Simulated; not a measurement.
## Charge state +1 of F_O (site 1) in VO2F (Cc)

How does the lattice of VO2F (Cc) respond to F_O (site 1) at charge +1, and which states lie at the filling edge? The model is a cell of 64 host atoms with 1 O taken out and 1 F put in.

Calculated with an electronic-structure code; plane-wave PAW DFT, PBEsol; relaxation and single points of a defect supercell at fixed charge in a uniform background.

### 1. The structure

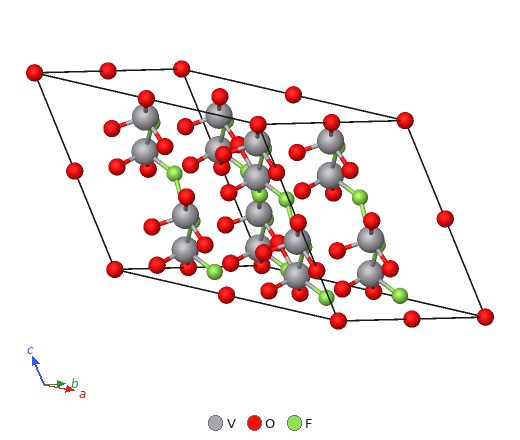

Start, viewed from a free direction; vanadium grey, oxygen red, fluorine green. Bonds to atoms that aren't drawn are left out. Some periodic images of atoms are drawn too.

The cell holds 64 atoms: 16 V, 31 O and 17 F. Cell: a = 10.492 Å, b = 10.492 Å, c = 10.358 Å, α = 119.4°, β = 119.4°, γ = 58.5°. It derives from VO2F (space group Cc). Nearest the centre at fractional (0.516, 0.495, 0.529): F30 at 0.00 Å, V42 at 1.69 Å, V17 at 1.85 Å, F32 at 2.58 Å, O45 at 2.59 Å, O36 at 2.60 Å, O44 at 2.60 Å, O19 at 2.63 Å. The cell carries charge +1.

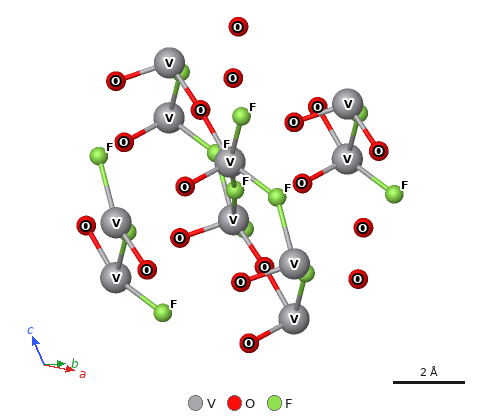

The atoms within 5 Å of the centre. Bonds to atoms that aren't drawn are left out.

The host's dielectric constants go in as inputs: principal values (4.32, 4.78, 6.43) for the electrons alone, principal values (7.47, 17.42, 45.45) with the ions, from a response run on this crystal (DFPT, PBEsol) at that run's own cell.

The cell's shortest repeat is 10.3 Å.

### 2. Geometry, PBEsol

Each atom starts 0.05 Å or so off its site in a random direction. Forces are taken at one point at (¼, ¼, ¼). The cell holds 1 electron fewer than the neutral one, with a uniform background that keeps it neutral on the whole.

The input, qp1.relax/input.yaml:

```yaml
crystal:
  lattice:
    - [9.1549039, -5.12504429, -0.00491974]
    - [9.1549039, 5.12504429, -0.00491974]
    - [-5.82112496, 0.0, 8.56778155]
  atoms:
    - { symbol: V, position: [0.38322631, 0.11783034, 0.39806361] }
    - { symbol: V, position: [0.11783034, 0.38322631, 0.14806361] }
    - { symbol: O, position: [0.24473451, 0.04972783, 0.30481959] }
    - { symbol: O, position: [-0.00486438, 0.51556765, 0.27941629] }
    - { symbol: O, position: [0.04972783, 0.24473451, 0.05481959] }
    - { symbol: O, position: [0.51556765, -0.00486438, 0.02941629] }
    - { symbol: F, position: [0.27176588, 0.30079637, 0.33587651] }
    - { symbol: F, position: [0.30079637, 0.27176588, 0.08587651] }
    - { symbol: V, position: [0.38322631, 0.11783034, 0.89806361] }
    - { symbol: V, position: [0.11783034, 0.38322631, 0.64806361] }
    - { symbol: O, position: [0.24473451, 0.04972783, 0.80481959] }
    - { symbol: O, position: [-0.00486438, 0.51556765, 0.77941629] }
    - { symbol: O, position: [0.04972783, 0.24473451, 0.55481959] }
    - { symbol: O, position: [0.51556765, -0.00486438, 0.52941629] }
    - { symbol: F, position: [0.27176588, 0.30079637, 0.83587651] }
    - { symbol: F, position: [0.30079637, 0.27176588, 0.58587651] }
    - { symbol: V, position: [0.38322631, 0.61783034, 0.39806361] }
    - { symbol: V, position: [0.11783034, 0.88322631, 0.14806361] }
    - { symbol: O, position: [0.24473451, 0.54972783, 0.30481959] }
    - { symbol: O, position: [-0.00486438, 1.01556765, 0.27941629] }
    - { symbol: O, position: [0.04972783, 0.74473451, 0.05481959] }
    - { symbol: O, position: [0.51556765, 0.49513562, 0.02941629] }
    - { symbol: F, position: [0.27176588, 0.80079637, 0.33587651] }
    - { symbol: F, position: [0.30079637, 0.77176588, 0.08587651] }
    - { symbol: V, position: [0.38322631, 0.61783034, 0.89806361] }
    - { symbol: V, position: [0.11783034, 0.88322631, 0.64806361] }
    - { symbol: O, position: [0.24473451, 0.54972783, 0.80481959] }
    - { symbol: O, position: [-0.00486438, 1.01556765, 0.77941629] }
    - { symbol: O, position: [0.04972783, 0.74473451, 0.55481959] }
    - { symbol: F, position: [0.51556765, 0.49513562, 0.52941629] }
    - { symbol: F, position: [0.27176588, 0.80079637, 0.83587651] }
    - { symbol: F, position: [0.30079637, 0.77176588, 0.58587651] }
    - { symbol: V, position: [0.88322631, 0.11783034, 0.39806361] }
    - { symbol: V, position: [0.61783034, 0.38322631, 0.14806361] }
    - { symbol: O, position: [0.74473451, 0.04972783, 0.30481959] }
    - { symbol: O, position: [0.49513562, 0.51556765, 0.27941629] }
    - { symbol: O, position: [0.54972783, 0.24473451, 0.05481959] }
    - { symbol: O, position: [1.01556765, -0.00486438, 0.02941629] }
    - { symbol: F, position: [0.77176588, 0.30079637, 0.33587651] }
    - { symbol: F, position: [0.80079637, 0.27176588, 0.08587651] }
    - { symbol: V, position: [0.88322631, 0.11783034, 0.89806361] }
    - { symbol: V, position: [0.61783034, 0.38322631, 0.64806361] }
    - { symbol: O, position: [0.74473451, 0.04972783, 0.80481959] }
    - { symbol: O, position: [0.49513562, 0.51556765, 0.77941629] }
    - { symbol: O, position: [0.54972783, 0.24473451, 0.55481959] }
    - { symbol: O, position: [1.01556765, -0.00486438, 0.52941629] }
    - { symbol: F, position: [0.77176588, 0.30079637, 0.83587651] }
    - { symbol: F, position: [0.80079637, 0.27176588, 0.58587651] }
    - { symbol: V, position: [0.88322631, 0.61783034, 0.39806361] }
    - { symbol: V, position: [0.61783034, 0.88322631, 0.14806361] }
    - { symbol: O, position: [0.74473451, 0.54972783, 0.30481959] }
    - { symbol: O, position: [0.49513562, 1.01556765, 0.27941629] }
    - { symbol: O, position: [0.54972783, 0.74473451, 0.05481959] }
    - { symbol: O, position: [1.01556765, 0.49513562, 0.02941629] }
    - { symbol: F, position: [0.77176588, 0.80079637, 0.33587651] }
    - { symbol: F, position: [0.80079637, 0.77176588, 0.08587651] }
    - { symbol: V, position: [0.88322631, 0.61783034, 0.89806361] }
    - { symbol: V, position: [0.61783034, 0.88322631, 0.64806361] }
    - { symbol: O, position: [0.74473451, 0.54972783, 0.80481959] }
    - { symbol: O, position: [0.49513562, 1.01556765, 0.77941629] }
    - { symbol: O, position: [0.54972783, 0.74473451, 0.55481959] }
    - { symbol: O, position: [1.01556765, 0.49513562, 0.52941629] }
    - { symbol: F, position: [0.77176588, 0.80079637, 0.83587651] }
    - { symbol: F, position: [0.80079637, 0.77176588, 0.58587651] }
  host:
    repeats: [2, 2, 2]
    atoms:
      - { symbol: V, position: [0.76645262, 0.23566067, 0.79612723] }
      - { symbol: V, position: [0.23566067, 0.76645262, 0.29612723] }
      # ... 6 more atoms of the perfect host
total_charge: 1
basis:
  ecutwfc: 420
  xc_grid: 2
hamiltonian:
  xc: pbesol
kpoints:
  mp_grid: { grid: [1, 1, 1], shift: [0.25, 0.25, 0.25] }
scf:
  occupations: { method: fixed }
  max_iter: 80
output:
  forces: true
  charged_corrections:
    epsilon: [[5.36, 0.0, -1.05], [0.0, 4.78, 0.0], [-1.05, 0.0, 5.39]]
    static_epsilon: [[25.77, 0.0, -18.98], [0.0, 17.42, 0.0], [-18.98, 0.0, 27.15]]
    defect_position: [0.515568, 0.495136, 0.529416]
relax:
  f_tol: 0.02
  max_steps: 80
  random_displacement: { amplitude: 0.05, seed: 85 }
checkpoint:
  write: "../qp1.relax.run"
  compress: false
  write_wavefunctions: true
  write_every: 100000
```

Started as:

```bash
dft run input.yaml --threads 4 --pin off --max-ram 7536MiB --backend cpu --events-out ev --progress --plain --runs-dir out
```

Numbers of over 12 decimals in the logs are rounded to 6 here.

What it wrote:

```text
[... repeated set-up lines and file paths are left out, and long positions are rounded to six places ...]
Engine: dft, aarch64-unknown-linux-gnu
Pseudopotentials: kind: paw
Pseudopotential: V, paw, valence charge 13, recommended cutoff 420 eV (normal), V.paw
Pseudopotential: O, paw, valence charge 6, recommended cutoff 420 eV (normal), O.paw
Pseudopotential: F, paw, valence charge 7, recommended cutoff 420 eV (normal), F.paw
Functional definition: PBEsol
  exchange = pbesol_x
  correlation = pbesol_c
Crystal: 64 atoms, lattice volume = 803.695 Å³
Basis set: ecut = 420 eV, 15709 PW (Γ), exchange–correlation on 144×144×144 points (8 copies of the dense FFT grid, shifted against one another)
Bands: 320, of which v1, the nominal top of the filled ones, is band 256 counted from 1 (255 counted from 0)
Symmetry: 1 space group operations
k-points: 1
Non-local potential: V, projectors of the file, l = 0: 3, l = 1: 2, l = 2: 3, l = 3: 1
Non-local potential: O, projectors of the file, l = 0: 2, l = 1: 2, l = 2: 1
Non-local potential: F, projectors of the file, l = 0: 2, l = 1: 2, l = 2: 1
PAW form: soft (Blöchl's): semilocal exchange-correlation on the pseudo side does not see the compensation charge
PAW frozen core: V, regenerated for the run's functional, and the local potential with it (the file was generated under x = pbe(κ = 0.804, μ = 0.219515), c = pbe(β = 0.066725))
PAW frozen core: O, regenerated for the run's functional, and the local potential with it (the file was generated under x = pbe(κ = 0.804, μ = 0.219515), c = pbe(β = 0.066725))
PAW frozen core: F, regenerated for the run's functional, and the local potential with it (the file was generated under x = pbe(κ = 0.804, μ = 0.219515), c = pbe(β = 0.066725))
PAW one-centre angular grid: V, 590 points (default); XC on 64 Gauss nodes
PAW one-centre angular grid: O, 110 points (default); XC on 64 Gauss nodes
PAW one-centre angular grid: F, 110 points (default); XC on 64 Gauss nodes
Initial density: superposition of atomic densities (neutral atoms scaled as one to the charged cell's electrons: chi_scale 0, normalization atom), corrected by the library's trained network
Initial wavefunctions: pseudopotential atomic-orbital guess
Functional: x = pbesol(κ = 0.804, μ = 0.123457), c = pbesol(β = 0.046)
SCF iter   1: F=—  HF=-77194.272660 eV  |F-HF|=—  |Δ(HF+E_count)|=         —  Δρ=2.39e-2  dr2=4.87e0  ethr=1.77e-3  ⟨swp⟩=3.0  Hψ=916  notcnv=0  defer=59
preconditioner: auto → Resta (q_TF=auto, 2.531 Å⁻¹)  ε∞=7.3  [insulator: Δε(μ)=1.157 eV  Ē_g=10.220 eV  n_scr=210 (ndim 8)  ℏωp=25.7 eV  f_vac=0.195  ε∞_Penn≈7.3]
SCF iter   2: F=—  HF=-77194.471815 eV  |F-HF|=—  |Δ(HF+E_count)|=   1.99e-1  Δρ=2.87e-2  dr2=6.63e0  ethr=9.51e-4  ⟨swp⟩=3.0  Hψ=576  notcnv=0  defer=58
SCF iter   3: F=—  HF=-77193.677541 eV  |F-HF|=—  |Δ(HF+E_count)|=   7.94e-1  Δρ=6.27e-3  dr2=2.76e-1  ethr=9.51e-4  ⟨swp⟩=2.0  Hψ=408  notcnv=0  defer=60
SCF iter   4: F=—  HF=-77193.647879 eV  |F-HF|=—  |Δ(HF+E_count)|=   2.97e-2  Δρ=3.23e-3  dr2=1.08e-1  ethr=5.40e-5  ⟨swp⟩=3.0  Hψ=497  notcnv=0  defer=62
SCF iter   5: F=—  HF=-77193.637252 eV  |F-HF|=—  |Δ(HF+E_count)|=   1.06e-2  Δρ=1.36e-3  dr2=2.22e-2  ethr=2.10e-5  ⟨swp⟩=2.0  Hψ=344  notcnv=0  defer=62
SCF iter   6: F=—  HF=-77193.635181 eV  |F-HF|=—  |Δ(HF+E_count)|=   2.07e-3  Δρ=7.62e-4  dr2=6.55e-3  ethr=4.34e-6  ⟨swp⟩=2.0  Hψ=410  notcnv=0  defer=62
SCF iter   7: F=—  HF=-77193.634288 eV  |F-HF|=—  |Δ(HF+E_count)|=   8.92e-4  Δρ=3.71e-4  dr2=1.95e-3  ethr=1.28e-6  ⟨swp⟩=2.0  Hψ=377  notcnv=0  defer=61
SCF iter   8: F=—  HF=-77193.634174 eV  |F-HF|=—  |Δ(HF+E_count)|=   1.15e-4  Δρ=3.06e-4  dr2=1.02e-3  ethr=3.80e-7  ⟨swp⟩=2.0  Hψ=475  notcnv=0  defer=62
SCF iter   9: F=—  HF=-77193.634121 eV  |F-HF|=—  |Δ(HF+E_count)|=   5.27e-5  Δρ=1.73e-4  dr2=2.78e-4  ethr=2.00e-7  ⟨swp⟩=2.0  Hψ=412  notcnv=0  defer=61
SCF iter  10: F=—  HF=-77193.634141 eV  |F-HF|=—  |Δ(HF+E_count)|=   2.01e-5  Δρ=6.04e-5  dr2=4.69e-5  ethr=5.42e-8  ⟨swp⟩=2.0  Hψ=407  notcnv=0  defer=61
SCF iter  11: F=—  HF=-77193.634154 eV  |F-HF|=—  |Δ(HF+E_count)|=   1.25e-5  Δρ=6.38e-5  dr2=4.13e-5  ethr=9.16e-9  ⟨swp⟩=2.0  Hψ=412  notcnv=0  defer=61
SCF iter  12: F=-77193.634157 eV  HF=-77193.634153 eV  |F-HF|=4.11e-6  |Δ(HF+E_count)|=   4.83e-7  Δρ=2.56e-5  dr2=6.64e-6  ethr=1.95e-9  ⟨swp⟩=2.0  Hψ=828  notcnv=0
SCF 1 converged in 12 iterations: F = -77193.634157 eV  dr2 = 6.64e-6
  greatest PAW one-centre occupation: 1.000 electrons in one spin orbital (limit 2), on the V atom at site 56 (counted from 0), in its partial waves of l = 0
relax step   1: F+E_penalty+E_count = -77193.63415729 eV  Δ(F+E_penalty+E_count) = +0.000e0 eV  max|allowed force component| = 4.625e0 eV/Å  Δτ_max = 0.0000 Å  (12 SCF iters, dr2 threshold 1.00e-5 eV, accepted)
[... the SCF cycles and remarks between the steps are left out from here to the last step ...]
relax step   2: F+E_penalty+E_count = -77195.17395159 eV  Δ(F+E_penalty+E_count) = -1.540e0 eV  max|allowed force component| = 2.271e0 eV/Å  Δτ_max = 0.0594 Å  (9 SCF iters, dr2 threshold 1.00e-4 eV, accepted)
relax step   3: F+E_penalty+E_count = -77194.81275332 eV  Δ(F+E_penalty+E_count) = +3.612e-1 eV  max|allowed force component| = 1.766e0 eV/Å  Δτ_max = 0.2000 Å  (11 SCF iters, dr2 threshold 1.00e-4 eV, rejected (line search))
relax step   4: F+E_penalty+E_count = -77195.77479022 eV  Δ(F+E_penalty+E_count) = -6.008e-1 eV  max|allowed force component| = 3.286e-1 eV/Å  Δτ_max = 0.0790 Å  (17 SCF iters, accepted)
relax step   5: F+E_penalty+E_count = -77195.73630744 eV  Δ(F+E_penalty+E_count) = +3.848e-2 eV  max|allowed force component| = 2.362e-1 eV/Å  Δτ_max = 0.1000 Å  (11 SCF iters, dr2 threshold 6.75e-6 eV, rejected (line search))
relax step   6: F+E_penalty+E_count = -77195.81713047 eV  Δ(F+E_penalty+E_count) = -4.234e-2 eV  max|allowed force component| = 1.013e-1 eV/Å  Δτ_max = 0.0500 Å  (16 SCF iters, accepted)
relax step   7: F+E_penalty+E_count = -77195.81985944 eV  Δ(F+E_penalty+E_count) = -2.729e-3 eV  max|allowed force component| = 9.359e-2 eV/Å  Δτ_max = 0.0219 Å  (11 SCF iters, dr2 threshold 6.41e-7 eV, accepted)
relax step   8: F+E_penalty+E_count = -77195.82204679 eV  Δ(F+E_penalty+E_count) = -2.187e-3 eV  max|allowed force component| = 2.311e-2 eV/Å  Δτ_max = 0.0085 Å  (8 SCF iters, dr2 threshold 8.31e-7 eV, accepted)
SCF iter   1: F=—  HF=-77195.826667 eV  |F-HF|=—  |Δ(HF+E_count)|=         —  Δρ=1.86e-3  dr2=1.42e-2  ethr=8.82e-5  ⟨swp⟩=5.0  Hψ=584  notcnv=0  defer=62
SCF iter   2: F=—  HF=-77195.823700 eV  |F-HF|=—  |Δ(HF+E_count)|=   2.97e-3  Δρ=1.00e-3  dr2=5.19e-3  ethr=2.77e-6  ⟨swp⟩=2.0  Hψ=470  notcnv=0  defer=62
SCF iter   3: F=—  HF=-77195.823297 eV  |F-HF|=—  |Δ(HF+E_count)|=   4.03e-4  Δρ=8.56e-4  dr2=6.67e-3  ethr=1.01e-6  ⟨swp⟩=2.0  Hψ=481  notcnv=0  defer=62
SCF iter   4: F=—  HF=-77195.822511 eV  |F-HF|=—  |Δ(HF+E_count)|=   7.86e-4  Δρ=2.19e-4  dr2=4.20e-4  ethr=1.01e-6  ⟨swp⟩=2.0  Hψ=404  notcnv=0  defer=62
SCF iter   5: F=—  HF=-77195.822503 eV  |F-HF|=—  |Δ(HF+E_count)|=   7.53e-6  Δρ=1.06e-4  dr2=7.58e-5  ethr=8.21e-8  ⟨swp⟩=2.0  Hψ=404  notcnv=0  defer=59
SCF iter   6: F=—  HF=-77195.822314 eV  |F-HF|=—  |Δ(HF+E_count)|=   1.89e-4  Δρ=8.99e-5  dr2=7.98e-5  ethr=1.48e-8  ⟨swp⟩=2.0  Hψ=405  notcnv=0  defer=59
SCF iter   7: F=—  HF=-77195.822308 eV  |F-HF|=—  |Δ(HF+E_count)|=   6.15e-6  Δρ=3.26e-5  dr2=1.07e-5  ethr=1.48e-8  ⟨swp⟩=2.0  Hψ=405  notcnv=0  defer=59
SCF iter   8: F=—  HF=-77195.822308 eV  |F-HF|=—  |Δ(HF+E_count)|=   2.42e-7  Δρ=1.30e-5  dr2=1.83e-6  ethr=2.08e-9  ⟨swp⟩=2.0  Hψ=405  notcnv=0  defer=59
SCF iter   9: F=—  HF=-77195.822310 eV  |F-HF|=—  |Δ(HF+E_count)|=   1.29e-6  Δρ=1.35e-5  dr2=1.73e-6  ethr=3.57e-10  ⟨swp⟩=2.0  Hψ=442  notcnv=0  defer=59
SCF iter  10: F=—  HF=-77195.822310 eV  |F-HF|=—  |Δ(HF+E_count)|=   2.18e-8  Δρ=9.06e-6  dr2=8.10e-7  ethr=3.39e-10  ⟨swp⟩=2.0  Hψ=405  notcnv=0  defer=59
SCF iter  11: F=—  HF=-77195.822310 eV  |F-HF|=—  |Δ(HF+E_count)|=   1.18e-7  Δρ=3.62e-6  dr2=1.39e-7  ethr=1.58e-10  ⟨swp⟩=2.0  Hψ=383  notcnv=0  defer=59
SCF iter  12: F=-77195.822310 eV  HF=-77195.822310 eV  |F-HF|=2.79e-8  |Δ(HF+E_count)|=   6.55e-8  Δρ=1.59e-6  dr2=2.77e-8  ethr=1.95e-11  ⟨swp⟩=4.0  Hψ=831  notcnv=0
SCF 9 converged in 12 iterations: F = -77195.822310 eV  dr2 = 2.77e-8
relax step   9: F+E_penalty+E_count = -77195.82230996 eV  Δ(F+E_penalty+E_count) = -2.632e-4 eV  max|allowed force component| = 1.782e-2 eV/Å  Δτ_max = 0.0211 Å  (12 SCF iters, accepted)
NSCF: frozen V_eff on 1 k-points
the band table was solved once a step of the walk had ended and its energy, with any forces and stress, was formed, with the checks that follow a solve (1198 applications of the Hamiltonian). They found nothing against the state; [...]
SCF converged after 12 iterations
Free energy (F): -77195.822310 eV
Harris-Foulkes:  -77195.822310 eV  (|F-HF|=2.79e-8)
Internal energy: -77195.822310 eV  (E = F + TS)
E sigma→0 (E₀):  -77195.822310 eV
Fermi energy:    3.517420 eV
--- Per-component energies (eV) ---
  E_band       = -6432.456270
  E_kinetic    = 14224.706354
  E_local      = -50647.276160  (includes V_loc(G=0)·N_el)
  E_nonlocal   = 1945.114223
  E_hartree    = 20259.613387
  E_xc         = -5623.467602
  E_vxc        = -7200.784537  (∫ρ·V_xc dr)
  E_paw        = -25326.488271  (= ΣΔE_a)
  E_vpaw       = -5273.557114  (= ΣTr[D̂ρ^β])
  E_aug_tail   = 0.113430  (compensation charges beyond the density's cutoff)
  E_ewald      = -32032.347987
  E_core_change = 4.210316  (= ΣΔE_core)
  E_smearing   = -0.000000  (= −TS)
  E_closure    = -0.000000  (closes the sum)
  E_deformation_potential = 13.112178  (in the stress; not in F)
  Σ components = -77195.822310   (vs F -77195.822310, Δ=0.00e0)
--- Forces (eV/Å), atoms counted from 1 ---
  atom   1  V      0.00767179     0.00234766     0.00592248
  atom   2  V      0.00270169    -0.00193476     0.00709689
  [... 14 atoms left out ...]
  atom  17  V     -0.00079512    -0.01321866     0.01043777
  [... 1 atom left out ...]
  atom  19  O     -0.00537448    -0.00246320     0.00561802
  [... 10 atoms left out ...]
  atom  30  F     -0.00263949     0.00300321     0.00041169
  [... 1 atom left out ...]
  atom  32  F     -0.00043639    -0.00217614    -0.01518539
  [... 3 atoms left out ...]
  atom  36  O      0.00390853     0.00882826     0.00863818
  [... 5 atoms left out ...]
  atom  42  V      0.00597647     0.01071029     0.00357273
  [... 1 atom left out ...]
  atom  44  O      0.00781026    -0.00491800    -0.00508591
  atom  45  O     -0.00019008     0.00638522    -0.00559466
  [... 2 atoms left out ...]
  atom  48  F     -0.00354129    -0.00705741    -0.00222334
  [... 12 atoms left out ...]
  atom  61  O     -0.00336472    -0.00056505     0.00499975
  [... 3 atoms left out ...]
  max |Σ_I F_I| component: 9.09e-5 eV/Å
--- Charged-cell corrections in eV (Makov–Payne, q = +1.000 e, ε = [[25.770, 0.000, -18.980], [0.000, 17.420, 0.000], [-18.980, 0.000, 27.150]]) ---
  F (periodic)     = -77195.822310  (uncorrected; the corrections below are reported, never added to it)
  E_corr1          = +0.114289  (monopole, q²α_M/2ε̄L, of the cell on which ε is isotropic)
  F Makov-Payne    = -77195.708021  (F + E_corr1; no measured alignment; for a localised charge, not one spread in a band: unchecked)
  no potential alignment in this run, which stands beside a crystal: run the host's input off dft write-host-input, and read the two finished runs by dft place-levels (neither reads a slab, a wire or a sheet, whose cell leaves a vacuum)
--- Band table (eV) ---
  k-point 0: bands = ["-61.0138", "-60.6828", "-60.6211", "-60.5169", [... 312 left out ...] "8.7752", "9.0260", "9.0875", "9.3391"]
--- Relaxed structure (9 steps of the walk, 7 accepted, 0 SCFs on fresh bases) ---
  F+E_penalty+E_count = -77195.82230996 eV   max|allowed force component| = 1.782e-2 eV/Å
  atoms:
    - { symbol: V, position: [0.378483, 0.116222, 0.394115] }
    - { symbol: V, position: [0.115497, 0.382627, 0.145770] }
    [... 14 atoms left out ...]
    - { symbol: V, position: [0.381696, 0.626415, 0.395781] }
    [... 1 atom left out ...]
    - { symbol: O, position: [0.251537, 0.548902, 0.305681] }
    [... 10 atoms left out ...]
    - { symbol: F, position: [0.524820, 0.490521, 0.524996] }
    [... 1 atom left out ...]
    - { symbol: F, position: [0.304687, 0.764163, 0.586884] }
    [... 3 atoms left out ...]
    - { symbol: O, position: [0.494120, 0.526848, 0.279159] }
    [... 5 atoms left out ...]
    - { symbol: V, position: [0.626538, 0.380042, 0.667129] }
    [... 1 atom left out ...]
    - { symbol: O, position: [0.494968, 0.519911, 0.775294] }
    - { symbol: O, position: [0.552793, 0.247842, 0.564351] }
    [... 2 atoms left out ...]
    - { symbol: F, position: [0.796882, 0.274226, 0.588091] }
    [... 12 atoms left out ...]
    - { symbol: O, position: [0.547327, 0.747350, 0.558709] }
    [... 3 atoms left out ...]
```

The job ended after 2.8 min (4 threads of Arm Neoverse V1, shared host; peak memory 1.7 GiB; 11 min of CPU time).

(Continued in part 2 of 2.)

[Logs are printed without paths, hosts, clocks, repeated set-up lines and the standing remarks that a program may print on its own settings, such as how far it seeks lower states.]

[Hosts, paths, dates, database ids (printed as entryN), source tags and the programs' standing remarks are cut or masked in the printed files.]

[A defect's name tells the site on which it was built; relaxed atoms can leave that site.]

[For some hosts the program warned that the k-mesh of the response run may be too coarse for force constants and the static dielectric constant; such warnings are not shown here.]
